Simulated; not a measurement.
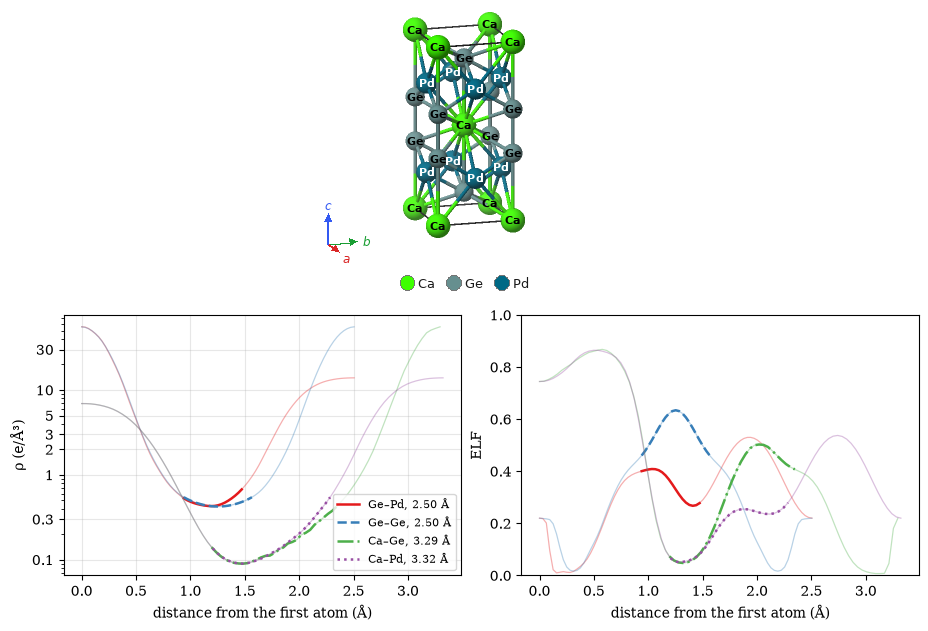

Figure. CaGe₂Pd₂. Valence charge density (pseudo) and ELF along straight lines between neighbouring atoms. Thin, pale parts lie inside the atomic spheres. The structure is drawn too.

Space group I4/mmm; a structure from a database of computed crystals, not necessarily the ambient phase; computed pressure about −2 GPa in this cell.

Method: DFT PBEsol, scalar-relativistic, plane waves, PAW.

In a PAW calculation such maps are meaningful between the atoms, not at the nuclei.

```xyz
10
Lattice="4.3092 0.0000 0.0000 0.0000 4.3092 0.0000 0.0000 0.0000 10.1121" Properties=species:S:1:pos:R:3 pbc="T T T"
Ca    0.0000    0.0000    0.0000
Ca    2.1546    2.1546    5.0561
Ge    0.0000    0.0000    3.8043
Ge    2.1546    2.1546    8.8603
Ge    0.0000    0.0000    6.3078
Ge    2.1546    2.1546    1.2518
Pd    0.0000    2.1546    2.5280
Pd    2.1546    0.0000    7.5841
Pd    2.1546    0.0000    2.5280
Pd    0.0000    2.1546    7.5841
```

Q: What can be read from the curves?

A: Ge–Pd (2.50 Å): ρ is about 0.44 e/Å³ halfway; the ELF is about 0.35 at the midpoint; no shared electron pair shows on this line.
Ge–Ge (2.50 Å): the density is about 0.42 e/Å³ at the midpoint; the ELF peaks at about 0.65 between the atoms.
Ca–Ge (3.29 Å): ρ at the midpoint is about 0.11 e/Å³, with its minimum of 0.09 e/Å³ about 1.5 Å from Ca; the ELF peaks at about 0.50 in the valence shell of Ge, 1.3 Å from its nucleus, and drops to about 0.05 between the two atoms; no shared electron pair shows on this line.
Ca–Pd (3.32 Å): ρ is about 0.1 e/Å³ halfway, with its minimum of 0.09 e/Å³ about 1.5 Å from Ca; the ELF is about 0.20 at the midpoint (no localised pair shows between them).

Cost: the PBEsol single point behind this (5 atoms in its input) took 16 s (wall time) on 2 threads of Intel Xeon Platinum 8488C (Sapphire Rapids), with a peak memory of 0.8 GiB. The command was `dft run input.yaml --threads 2 --pin off --max-ram 5120MiB --backend cpu --events-out ev --progress --plain --runs-dir out`. The host was shared, and the program was a development build.
